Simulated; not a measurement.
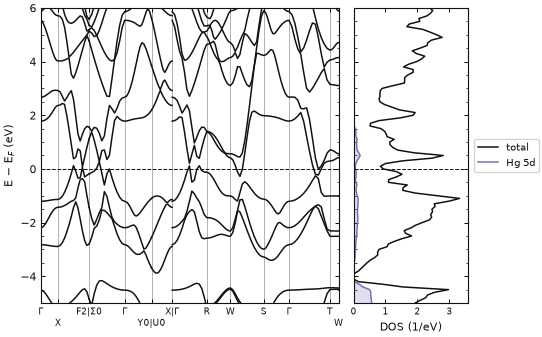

Band structure and density of states. Energies are counted from the Fermi level. The partial curves are projected on Löwdin-orthogonalised atomic shells; they sum to less than the total at higher energies, where shells without a projector contribute.

Calculation on NaHg$_{2}$H$_{5}$, space group Immm, 8 atoms in the cell.

Level of theory: DFT PBE, scalar-relativistic, plane waves, PAW, no spin polarisation, 14×14×14 k mesh, 420 eV cutoff.

Does this material conduct, going by its bands?

Answer. A metal: bands cross the Fermi level along this path.

On which lines of the path do bands cross the Fermi level?

Answer. Bands cross the Fermi level on X–F2, Σ0–Γ, Γ–R, W–S and Γ–T, and not on Γ–X, Γ–Y0, U0–X, R–W, S–Γ and T–W.

Which levels at W lie nearest to the Fermi level?

Answer. At W the nearest levels lie 1.01 eV below and 0.42 eV above the Fermi level.

The structure is an invented one, so it need not be a known or stable phase. Spin-orbit coupling is left out, which matters for Hg.

Timing: the PBE single point behind this (8 atoms in its input) took 4.4 min on one thread of Intel Xeon at 2.6 GHz (Ice Lake), with a peak memory of 2.5 GiB. The command was `dft run input.yaml --threads 1 --pin off --max-ram 2560MiB --backend cpu --events-out ev --progress --plain --runs-dir out`. The host was shared, and the program was a development build.
